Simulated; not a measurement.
# Where Ca_B puts its levels in the gap of BP (F-43m)

Wanted: the transition levels of a substitutional impurity in BP (F-43m), from a cell of 54 host atoms with 1 B taken out and 1 Ca put in.

Program: an electronic-structure code. Level of theory: place-levels on r2SCAN runs: charge-transition levels and formation energies with image-charge correction and potential alignment at the atomic sites; PAW set soft_1. Results are calculated unless marked as measured.

## 1. The starting structure

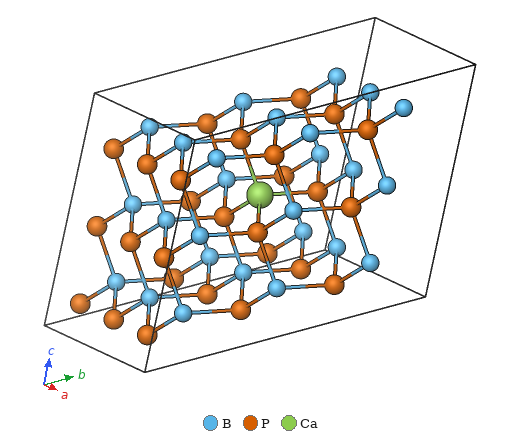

The starting structure, seen slightly off an axis (boron blue, phosphorus orange, calcium green).

The cell holds 54 atoms: 26 B, 27 P and 1 Ca. Cell: a = 9.623 Å, b = 9.623 Å, c = 9.623 Å, α = 60.0°, β = 60.0°, γ = 60.0°. It derives from BP (space group F-43m). Nearest the centre at fractional (0.667, 0.333, 0.667): Ca47 at 0.00 Å, P22 at 1.96 Å, P40 at 1.96 Å, P24 at 1.96 Å, P28 at 1.96 Å, B41 at 3.21 Å, B35 at 3.21 Å, B29 at 3.21 Å.

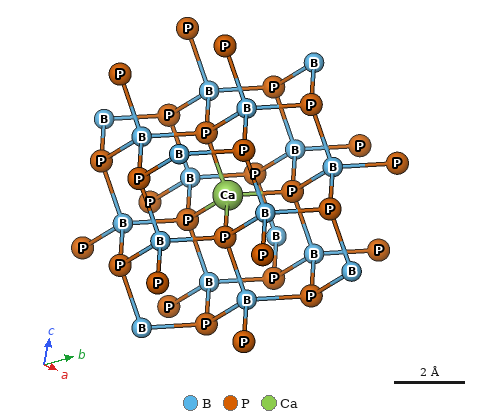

The atoms within 5 Å of the centre.

The host's dielectric constants go in as inputs: 9.31 for the electrons alone, 9.42 with the ions, computed on the host (DFPT, PBEsol, on the r2SCAN cell), and a cell off the functional's own equilibrium shifts the ionic part.

The cell's shortest repeat is 9.6 Å.

## 2. What was run first

A transition level is the Fermi level at which two charge states cost the same, so each charge needs its own total energy, at its own relaxed structure.

Random displacements of about 0.05 Å break the site symmetry at the start, so that the relaxation can reach a distorted minimum if there is one. Forces are taken on a 2×2×2 shifted mesh. The cell holds 1 electron more than the neutral one, with a uniform background that keeps it neutral on the whole.

The sampling was tested on the host first: at the k-points planned (1x1x1 shifted 0.25 0.25 0.25) its energy lies 0.152 eV an atom from the dense-mesh value, so the final energies take a denser sampling.

One state's input; the others differ in charge, spin, start and seed, and in occupations where the table says so.

qm1.relax/input.yaml reads:

```yaml
crystal:
  lattice:
    - [0.0, 6.80455623, 6.80455623]
    - [6.80455623, 0.0, 6.80455623]
    - [6.80455623, 6.80455623, 0.0]
  atoms:
    - { symbol: B, position: [0.0, 0.0, 0.0] }
    - { symbol: P, position: [0.25, 0.25, 0.25] }
[... 2 atom lines left out ...]
    - { symbol: B, position: [0.0, 0.0, 0.66666667] }
    - { symbol: P, position: [0.25, 0.25, 0.91666667] }
[... 2 atom lines left out ...]
    - { symbol: B, position: [0.0, 0.33333333, 0.33333333] }
    - { symbol: P, position: [0.25, 0.58333333, 0.58333333] }
    - { symbol: B, position: [0.0, 0.33333333, 0.66666667] }
[... 10 atom lines left out ...]
    - { symbol: P, position: [0.58333333, 0.25, 0.58333333] }
[... 1 atom line left out ...]
    - { symbol: P, position: [0.58333333, 0.25, 0.91666667] }
    - { symbol: B, position: [0.33333333, 0.33333333, 0.0] }
    - { symbol: P, position: [0.58333333, 0.58333333, 0.25] }
[... 1 atom line left out ...]
    - { symbol: P, position: [0.58333333, 0.58333333, 0.58333333] }
    - { symbol: B, position: [0.33333333, 0.33333333, 0.66666667] }
[... 5 atom lines left out ...]
    - { symbol: B, position: [0.33333333, 0.66666667, 0.66666667] }
[... 1 atom line left out ...]
    - { symbol: B, position: [0.66666667, 0.0, 0.0] }
[... 2 atom lines left out ...]
    - { symbol: P, position: [0.91666667, 0.25, 0.58333333] }
    - { symbol: B, position: [0.66666667, 0.0, 0.66666667] }
[... 1 atom line left out ...]
    - { symbol: B, position: [0.66666667, 0.33333333, 0.0] }
[... 1 atom line left out ...]
    - { symbol: B, position: [0.66666667, 0.33333333, 0.33333333] }
[... 1 atom line left out ...]
    - { symbol: Ca, position: [0.66666667, 0.33333333, 0.66666667] }
[... 3 atom lines left out ...]
    - { symbol: B, position: [0.66666667, 0.66666667, 0.33333333] }
[... 1 atom line left out ...]
    - { symbol: B, position: [0.66666667, 0.66666667, 0.66666667] }
    - { symbol: P, position: [0.91666667, 0.91666667, 0.91666667] }
  host:
    repeats: [3, 3, 3]
    atoms:
      - { symbol: B, position: [0.0, 0.0, 0.0] }
      - { symbol: P, position: [0.75, 0.75, 0.75] }
total_charge: -1
basis:
  ecutwfc: 500
  xc_grid: 2
hamiltonian:
  xc: r2scan
  pseudopotentials: { kind: paw, paw: { folder: soft_1 } }
kpoints:
  mp_grid: { grid: [2, 2, 2], shift: [0.5, 0.5, 0.5] }
scf:
  occupations: { method: fixed }
  max_iter: 100
output:
  forces: true
  charged_corrections:
    epsilon: 9.31
    static_epsilon: 9.42
    defect_position: [0.666667, 0.333333, 0.666667]
relax:
  f_tol: 0.02
  max_steps: 80
  random_displacement: { amplitude: 0.05, seed: 8347 }
checkpoint:
  write: "../qm1.relax.run"
  compress: false
  write_wavefunctions: true
  write_every: 100000
```

Run with:

```console
> dft run input.yaml --threads 4 --pin off --max-ram 7536MiB --backend cpu --events-out ev --progress --plain --runs-dir out
```

The run of this state that the levels use, under r2SCAN:

qm1.point/input.yaml reads:

```yaml
crystal:
  checkpoint: "../qm1.relax.run"
  host: checkpoint
total_charge: -1
basis:
  ecutwfc: 500
  xc_grid: 2
hamiltonian:
  xc: r2scan
  pseudopotentials: { kind: paw, paw: { folder: soft_1 } }
kpoints:
  mp_grid: { grid: [2, 2, 2], shift: [0.5, 0.5, 0.5] }
scf:
  occupations: { method: fixed }
  max_iter: 100
output:
  forces: true
  eigenvalues: true
  charged_corrections:
    epsilon: 9.31
    static_epsilon: 9.42
    defect_position: [0.666667, 0.333333, 0.666667]
  eigenstates: { localisation: true }
  populations: true
  band_densities: [{ bands: [v1, v1] }, { bands: [c1, c1] }]
  write_density: true
  write_potential: true
  volumetric_format: npy
checkpoint:
  read: "../qm1.relax.run"
  write: "../qm1.point.run"
  compress: false
  write_wavefunctions: false
  write_every: 100000
```

Relaxations under r2SCAN at a 2×2×2 shifted mesh; times on 4 threads of Arm Neoverse V1, shared host:

| charge | moment (μB) | occupations | outcome | steps | largest displacement against the far atoms (Å) | time |
| --- | --- | --- | --- | --- | --- | --- |
| −1 | 0 | fixed | converged | 11 | 0.86 | 4.7 min |
| 0 | 1 | fixed | converged | 12 | 0.83 | 15 min |
| +1 | 0 | fixed | converged | 20 | 0.88 | 8.6 min |
| +1 | 2 | fixed | converged | 14 | 0.83 | 15 min |
| −1 | 2 | fixed | converged | 12 | 0.80 | 14 min |

Single points under r2SCAN at a 2×2×2 shifted mesh; times on 4 threads of Arm Neoverse V1, shared host:

| charge | moment (μB) | occupations | outcome | time |
| --- | --- | --- | --- | --- |
| −1 | 0 | fixed | converged | 29 s |
| 0 | 1 | fixed | converged | 60 s |
| +1 | 0 | fixed | converged | 30 s |
| +1 | 2 | fixed | converged | 66 s |
| −1 | 2 | fixed | converged | 60 s |

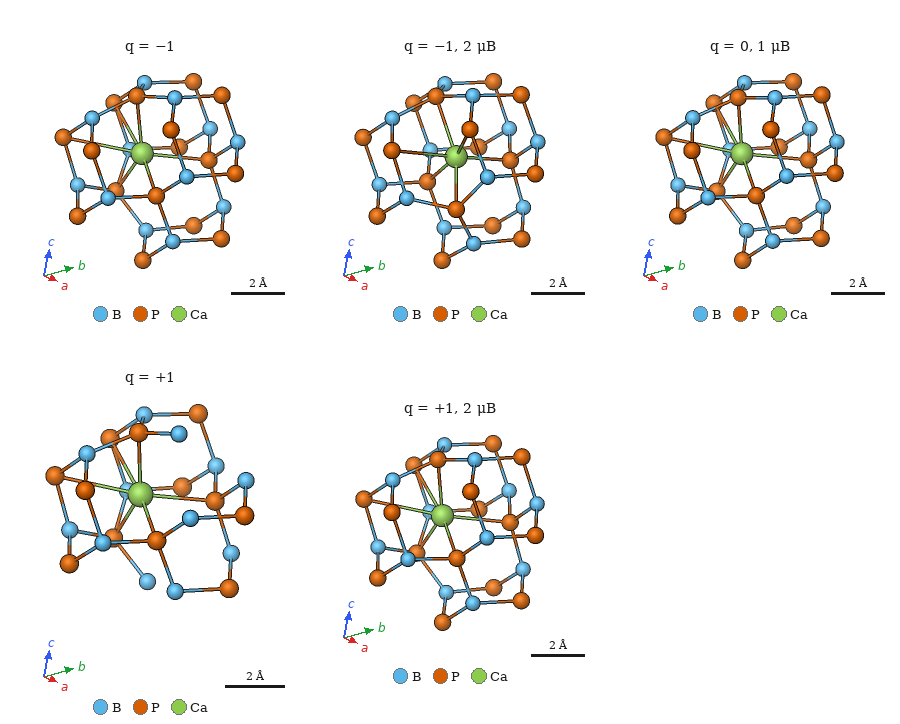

The structures near the centre after relaxation with r2SCAN, by charge.

Distances (Å) from Ca47 to the nearest atoms after relaxation with r2SCAN:

| charge | moment (μB) | 1. | 2. | 3. | 4. | 5. | 6. |
| --- | --- | --- | --- | --- | --- | --- | --- |
| −1 | 0 | P 2.46 | P 2.46 | P 2.57 | P 2.57 | B 2.77 | B 2.77 |
| −1 | 2 | P 2.42 | P 2.42 | P 2.54 | P 2.61 | B 2.71 | B 2.71 |
| 0 | 1 | P 2.42 | P 2.42 | P 2.57 | P 2.57 | B 2.75 | B 2.76 |
| +1 | 0 | P 2.43 | P 2.44 | P 2.58 | P 2.58 | B 2.74 | B 2.74 |
| +1 | 2 | P 2.42 | P 2.43 | P 2.62 | P 2.62 | B 2.76 | B 2.77 |

## 3. place-levels, r2SCAN

A charged cell interacts with its images and the background, and its potential has another zero than the host's. place-levels removes the first by a point-charge model, screened by the static dielectric constant since the ions have relaxed around the charge, and the second by comparing potentials at atoms far from the defect.

The host is a run of the defect-free crystal in the same cutoffs, grids and k-points, so that basis and sampling errors cancel in part in the differences. The host is run in a cell of 2 atoms on a matching mesh. Its band edges are searched through the zone by a band path, so the gap is smaller than, or equal to, that on the mesh. Chemical potentials are energies per atom of B (alpha-rhombohedral (B12)) and Ca (fcc), run with the same functional and cutoff.

levels.point.yaml reads:

```yaml
host:
  run: host.point.run
states: [qm1.point.run, q0_M1.point.run, qp1.point.run, qp1_M2.point.run, qm1_M2.point.run]
geometry_from:
  qm1.point.run: qm1.relax.run
  q0_M1.point.run: q0_M1.relax.run
  qp1.point.run: qp1.relax.run
  qp1_M2.point.run: qp1_M2.relax.run
  qm1_M2.point.run: qm1_M2.relax.run
  host.point.run: host.relax.run
chemical_potentials:
  B:
    energy: -156.554104
    dataset: <sha256 of the dataset>
  Ca:
    energy: -1821.671293
    dataset: <sha256 of the dataset>
epsilon: 9.31
static_epsilon: 9.42
vertical:
  - { from: qm1.point.run, to: qm1.point_neutral.run }
  - { from: qp1.point.run, to: qp1.point_neutral.run }
  - { from: qp1_M2.point.run, to: qp1_M2.point_neutral.run }
  - { from: qm1_M2.point.run, to: qm1_M2.point_neutral.run }
```

Run with:

```console
> dft place-levels levels.point.yaml -- --threads 4 --pin off --max-ram 7536MiB
```

Numbers of over 12 decimals in the logs are rounded to 6 here.

Log:

```text
[... repeated set-up lines and file paths are left out, and long positions are rounded to six places ...]
(+1/0) 0.405 eV above the valence edge, 1.003 eV under the conduction edge
(0/-1) 0.921 eV above the valence edge, 0.486 eV under the conduction edge
formation energy of charge +1: +5.873 eV with the Fermi level at the valence edge
formation energy of charge 0: +6.277 eV with the Fermi level at the valence edge
formation energy of charge -1: +7.198 eV with the Fermi level at the valence edge
vertical -1 to 0: no energy, since no alignment is typed
  the change from vertical[0].from (qm1.point.run) to vertical[0].to (qm1.point_neutral.run): by its potential at epsilon 9.31 it stands at 0.582 0.246 0.462, with an rms radius of about 3.1 Å (1.3 1.2 2.6 Å across the planes of the cell's vectors); [...]
vertical +1 to 0: no energy, since no alignment is typed
[...]
of vertical[0].from (qm1.point.run): it parts from the run at its places by a charge that spreads by about 2.6 Å along one vector (1.4 Å or more is wide), by its potential at epsilon 9.31, taken for that of held ions (one typed too small widens it), where [...]
  of vertical[0].to (qm1.point_neutral.run): stability_check_not_made
  of vertical[1].from (qp1.point.run): it parts from the run at its places by a charge that spreads by about 2.1 Å along one vector (1.4 Å or more is wide), by its potential at epsilon 9.31, taken for that of held ions (one typed too small widens it), where [...]
  of vertical[1].to (qp1.point_neutral.run): stability_check_not_made
  of vertical[2].from (qp1_M2.point.run): stability_check_not_made; [...]
  of vertical[2].to (qp1_M2.point_neutral.run): stability_check_not_made
  of vertical[3].from (qm1_M2.point.run): its moments are held at its close (magnetization.spin_locking), by a field of 0.564 eV a Bohr magneton, and its energy and levels are of the state that this holds: a run that lets them go can end lower; [...]
  of vertical[3].to (qm1_M2.point_neutral.run): stability_check_not_made
```

It took 0.57 s on 4 threads of Arm Neoverse V1, shared host.

Levels between the charges placed, in eV above the valence top:

|  | gap (eV) | (+1/0) | (0/−1) |
| --- | --- | --- | --- |
| r2SCAN | 1.41 | 0.40 | 0.92 |

Corrections by state:

| charge | moment (μB) | image terms and alignment (eV) | band filling (eV) | ε used | over the lowest of its charge, as the program ranks them, band filling apart (eV) |
| --- | --- | --- | --- | --- | --- |
| +1 | 0.0 | 0.422 | - | 9.42 | 0.000 |
| 0 | 1.0 | 0.000 | - | - | 0.000 |
| −1 | 0.0 | -0.059 | - | 9.42 | 0.000 |
| +1 | 2.0 | 0.435 | - | 9.42 | 0.207 |
| −1 | 2.0 | -0.071 | - | 9.42 | 1.182 |

The charged structures listed were also run neutral, and place-levels reads from each pair, by the potential or the spins, how wide the charge is by which they differ; that can be the carrier of either run.

| charge | rms radius (Å) | spread where it is widest against the cell (Å) | wide from (Å) | reading |
| --- | --- | --- | --- | --- |
| +1 | 2.5 | 2.10 | 1.36 | wide |
| −1 | 3.1 | 2.58 | 1.36 | wide |

The neutral runs of these pairs need not share the spin of the lowest neutral state, and very wide values only mean spread over the cell.

From the program's caveats on the states, each cut to its opening words:

- charge +1: it parts from the run at its places by a charge that spreads by about 2.1 Å along one vector (1.4 Å or more is wide), by its potential at epsilon 9.31, taken [...]
- charge +1: its alignment with the host at atomic sites is doubtful: the mean over the far sites moves by -0.0551 eV from their farther parts to their nearer, more than [...]
- charge +1: the far atoms show a dipole or second moment of the defect's charge, for which the correction takes or leaves out 0.946 eV: further moments aren't read, and [...]
- charge 0 (1 μB): the far atoms show a dipole or second moment of the defect's charge, for which the correction takes or leaves out 0.448 eV: further moments aren't read, and [...]
- charge 0 (1 μB), +1 (2 μB), −1 (2 μB): flagged: stability check not made
- charge −1: it parts from the run at its places by a charge that spreads by about 2.6 Å along one vector (1.4 Å or more is wide), by its potential at epsilon 9.31, taken [...]
- charge −1: its alignment with the host at atomic sites is doubtful: the mean over the far sites moves by +0.1447 eV from their farther parts to their nearer, more than [...]
- charge +1 (2 μB): it parts from the run at its places by a charge that spreads by about 1.6 Å along one vector (1.4 Å or more is wide), by its potential at epsilon 9.31, taken [...]
- charge +1 (2 μB): its alignment with the host at atomic sites is doubtful: the mean over the far sites moves by -0.0992 eV from their farther parts to their nearer, more than [...]
- charge +1 (2 μB): the far atoms show a dipole or second moment of the defect's charge, for which the correction takes or leaves out 0.242 eV: further moments aren't read, and [...]
- charge −1 (2 μB): it parts from the run at its places by a charge that spreads by about 2.8 Å along one vector (1.4 Å or more is wide), by its potential at epsilon 9.31, taken [...]
- charge −1 (2 μB): the far atoms show a dipole or second moment of the defect's charge, for which the correction takes or leaves out 0.236 eV: further moments aren't read, and [...]
- charge −1 (2 μB): its moments are held at its close (magnetization.spin_locking), by a field of 0.564 eV a Bohr magneton, and its energy and levels are of the state that this [...]
- charge −1 (2 μB): filled levels lie above empty ones at the fixed electron count

The host's formation energy from the elements is -0.484 eV per atom; it sets how far the chemical potentials can move.

Limit set by the element alone; other compounds of these elements are not counted. Chemical potentials from the elements' reference states: B 0.00 eV, P -0.97 eV, Ca 0.00 eV. Formation energies (B-rich), with the Fermi level at the valence top and at the conduction bottom (gap 1.41 eV):

| charge | at valence top (eV) | at conduction bottom (eV) | correction included (eV) |
| --- | --- | --- | --- |
| +1 | 5.87 | 7.28 | 0.42 |
| 0 | 6.28 | 6.28 | 0.00 |
| −1 | 7.20 | 5.79 | -0.06 |

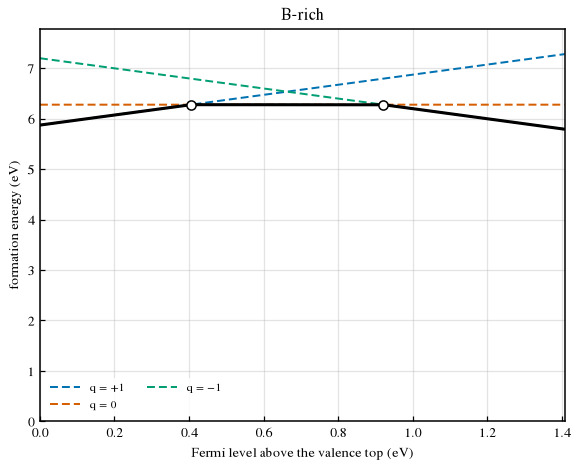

Formation energy against Fermi level; the thick line follows the lowest charge state and circles mark the transition levels.

Limit set by the element alone; other compounds of these elements are not counted. Chemical potentials from the elements' reference states: P 0.00 eV, B -0.97 eV, Ca 0.00 eV. Formation energies (P-rich), with the Fermi level at the valence top and at the conduction bottom (gap 1.41 eV):

| charge | at valence top (eV) | at conduction bottom (eV) | correction included (eV) |
| --- | --- | --- | --- |
| +1 | 4.90 | 6.31 | 0.42 |
| 0 | 5.31 | 5.31 | 0.00 |
| −1 | 6.23 | 4.82 | -0.06 |

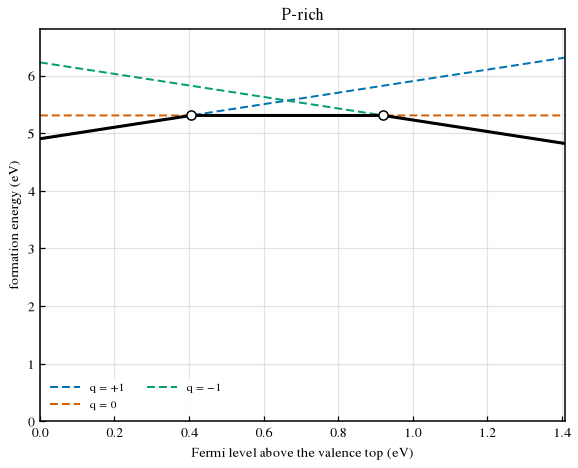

Formation energy against Fermi level; the thick line follows the lowest charge state and circles mark the transition levels.

The charge transition levels (eV, zero at the valence-band top of the host):

|  | conduction bottom | valence top |
| --- | --- | --- |
| Ca_B | 1.41 | 0.00 |

|  | level | energy (eV) |
| --- | --- | --- |
| Ca_B | (+1/0) | 0.40 |
| Ca_B | (0/−1) | 0.92 |

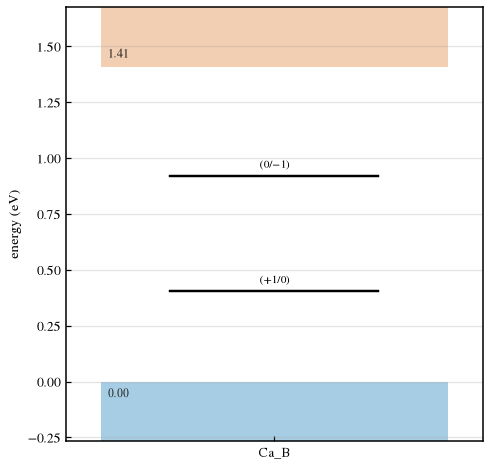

Charge transition levels. Shaded: valence and conduction bands.

## 4. Results

* gap of the host: 1.41 eV (r2SCAN)
* level (plus 1/0): 0.40 eV above the valence top
* level (0/minus 1): 0.92 eV above the valence top
* lowest of the charges placed, just above the valence top (0.02 eV): +1
* lowest of the charges placed, just below the conduction bottom (0.02 eV): −1
* lowest formation energy at mid-gap of the charges run, B-rich: 6.28 eV
* lowest formation energy at mid-gap of the charges run, P-rich: 5.31 eV

In words: Of the charges placed (−1, 0 and +1), the lowest changes at 0.40 eV (+1/0) and 0.92 eV (0/−1) above the valence top, in a gap of 1.41 eV. (+1/0) lies nearer to a band edge than the share of the finite-size correction in it (0.42 eV), and that correction holds for a localised charge alone. Charges above +1 and below −1 were not placed, so these runs say nothing of levels that involve them. States placed: +1 at 0 μB and 2 μB; 0 at 1 μB; −1 at 0 μB and 2 μB. Other spin states or structures, where not listed, weren't placed. Ca is taken at its element; compounds, which aren't counted here, bound the chemical potentials and would shift these formation energies. The program doubts the alignment of potentials for at least one state, a sign that the cell is small. What this leaves open: r2SCAN makes the gap too small and tends to spread out bound carriers.

[Logs are printed without paths, hosts, clocks, repeated set-up lines and the standing remarks that a program may print on its own settings, such as how far it seeks lower states.]

[Hosts, paths, dates, database ids (printed as entryN), source tags and the programs' standing remarks are cut or masked in the printed files.]

[Where a table of states has a column of steps, it counts the stored structures, which are thinned; the runs took as many ionic steps or more.]

[A defect's name tells the site on which it was built; relaxed atoms can leave that site.]

[For some hosts the program warned that the k-mesh of the response run may be too coarse for force constants and the static dielectric constant; such warnings are not shown here.]
